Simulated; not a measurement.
# Magnetic order in a calculation of LaFe₂Ge₂

LaFe₂Ge₂, tetragonal, space group I4/mmm (No. 139). Collinear spins, PBEsol. Red arrows stand for moments up, blue ones for moments down; the arrows' direction in space is only a way to draw them. Other atoms are drawn small. Thin lines mark a cell that repeats in the calculation.

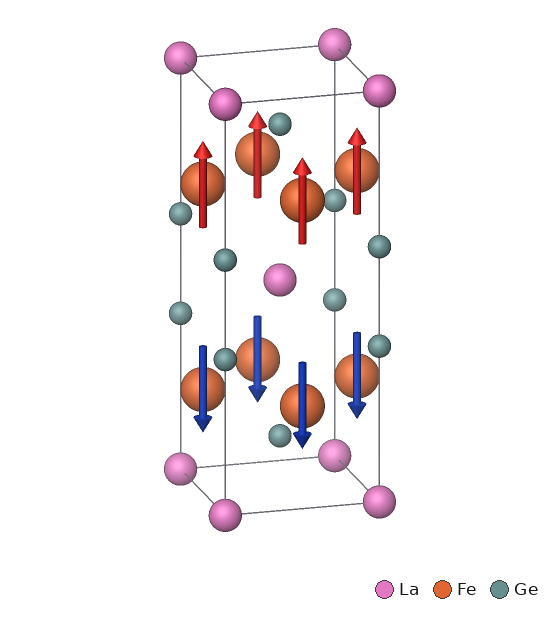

The Fe atoms carry 2.26 μB each, as the program attributes them to the atoms. Counted once each, as many moments point up as down, so the order is antiferromagnetic; the picture shows some atoms more than once. Seen from any one Fe atom, all four Fe at 2.89 Å are parallel; all four Fe at 4.08 Å are parallel; both Fe at 5.48 Å are antiparallel. Whether this order is the lowest in energy takes runs of other orders to tell.

Cost of the run (SCF, PBEsol, spin-polarised, LaFe2Ge2, 10 atoms, k-mesh 7×14×14, cutoff 420 eV): 85 s of wall time on 4 threads of Arm Neoverse V1, shared host.
